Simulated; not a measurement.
PbTe (Fm-3m): least direct gap against volume

The cell of PbTe (Fm-3m) is scaled evenly and the response computed anew at each volume, on one mesh.

Cell: a, b, c = 4.569, 4.569, 4.569 Å (primitive vectors), 2 atoms.

Method: PBE, independent particles, k-mesh 6×6×6 with interpolation inside its cells, Gaussian parameter 0.1 eV.

Launch of the response step: `dft run input.yaml --threads 4 --pin off --max-ram 8192MiB --backend cpu --events-out ev --progress --plain --runs-dir out`. The series took 79 s in all, on 4 threads of Arm Neoverse V1 (shared host).

```
V/V₀  V (Å³, primitive cell)  least direct gap (eV)
0.94                   63.41                 0.5852
0.96                   64.76                      ?
0.98                   66.11                 0.6864
1.00                   67.46                 0.7311
1.02                   68.81                 0.7723
1.04                   70.16                 0.8100
1.06                   71.51                 0.8445
```

For small changes the quantity should be close to linear in ln V.

Working, on the rows shown:

| x = ln(V/V₀) | y = least direct gap |
| --- | --- |
| -0.0618754 | 0.5852 |
| -0.0202027 | 0.6864 |
| 0 | 0.7311 |
| 0.0198026 | 0.7723 |
| 0.0392207 | 0.81 |
| 0.0582689 | 0.8445 |

Means: x̄ = 0.005869, ȳ = 0.73825. Σ(x − x̄)(y − ȳ) = 0.0202, Σ(x − x̄)² = 0.009356. Slope = 0.0202 / 0.009356 = 2.159; intercept = ȳ − slope · x̄ = 0.72558. The line misses the rows shown by at most 0.0069 eV.

What does the fit predict for the withheld row, and how well does it do?

At x = -0.040822 the line gives y = 0.63745 eV. The run gave 0.6378 eV, so the interpolation is off by 0.00035 eV, 0.1 % of the range in the table.

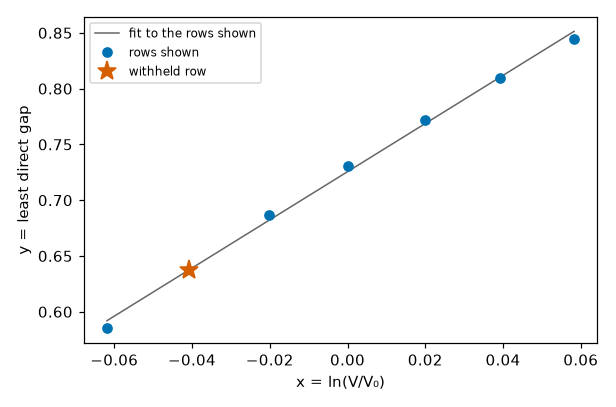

Between the rows on either side of x = 0 the slope is (0.7723 − 0.6864) / (0.019803 − (-0.020203)) = 2.147. That is a volume deformation potential of 2.1 eV: the least direct gap on this mesh narrows by 21 meV for each per cent of compression. Spin-orbit coupling is left out.

[Logs are printed without paths, hosts, clocks, repeated set-up lines and the standing remarks that a program may print on its own settings, such as how far it seeks lower states.]
